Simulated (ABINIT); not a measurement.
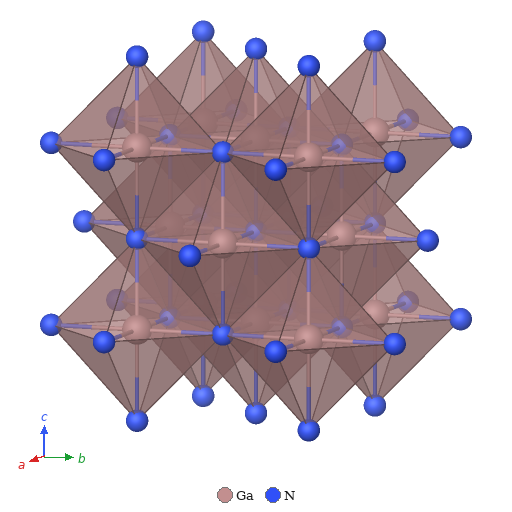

System: GaN, space group Fm-3m (No. 225). The picture shows the conventional cell.

Starting cell:
```
CELL_PARAMETERS angstrom
0.00000 2.13524 2.13524
2.13524 0.00000 2.13524
2.13524 2.13524 0.00000
ATOMIC_POSITIONS crystal
Ga 0.00000 0.00000 0.00000
N 0.50000 0.50000 0.50000
```

Method: plane-wave DFT, no spin polarisation; energies at scaled volumes of the given cell, shape and fractions fixed, counted from the fit's minimum, third-order Birch-Murnaghan fit (ABINIT 10.8.3). Level: LDA.

| setting | value |
| --- | --- |
| k mesh | 11×11×11 |
| occupations | Fermi–Dirac |
| smearing width | 0.05 eV |
| potentials | JTH PAW LDA v2.0 |
| wave cutoff | 707.5 eV |
| program settings | ecut fine grid 1306.15 eV |

Describe the result: the energy and pressure against volume. The volume takes the values 9.15, 9.35, 9.54, 9.73, 9.93, 10.12, 10.32 Å³/atom.

A third-order Birch–Murnaghan fit gives V0 = 9.16 Å³/atom, B0 = 254 GPa and B′ = 5.2. The energy rises from 0.00 meV/atom at volume 9.15 Å³/atom to 91.32 meV/atom at 10.32 Å³/atom. The pressure falls from −0.18 GPa at volume 9.15 Å³/atom to −22.50 GPa at 10.32 Å³/atom.

```csv
volume (Å³/atom),energy (meV/atom),pressure (GPa)
9.15,0.00,-0.18
9.35,2.99,-5.19
9.54,11.72,-9.63
9.73,25.52,-13.54
9.93,43.78,-16.96
10.12,65.85,-19.90
10.32,91.32,-22.50
```

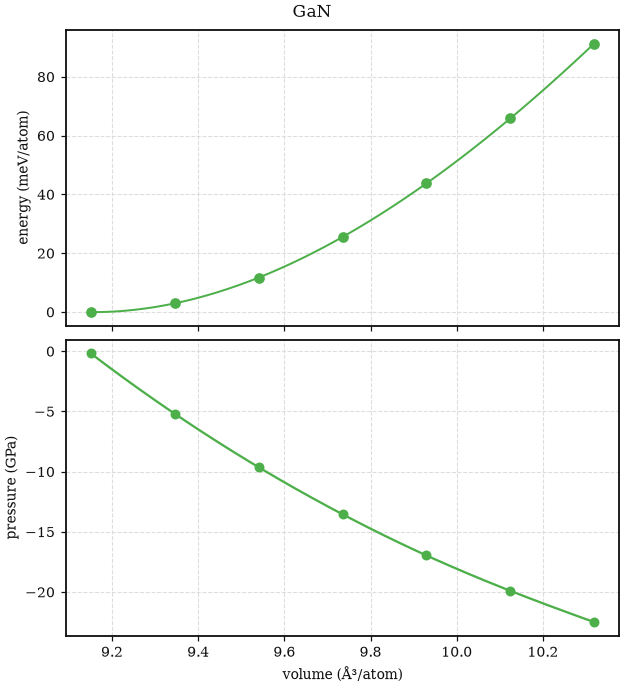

Keep in mind: the fit and the printed pressures don't fully agree, or the minimum lies near the end of the range; pressures at fixed basis lie under the slope of the energies.

The LDA equation of state behind this (2 atoms in its input) took 99 s of wall time on one thread of Arm Neoverse V2. The command was `abinit run.abi > log 2>&1`. The host was shared with other jobs.
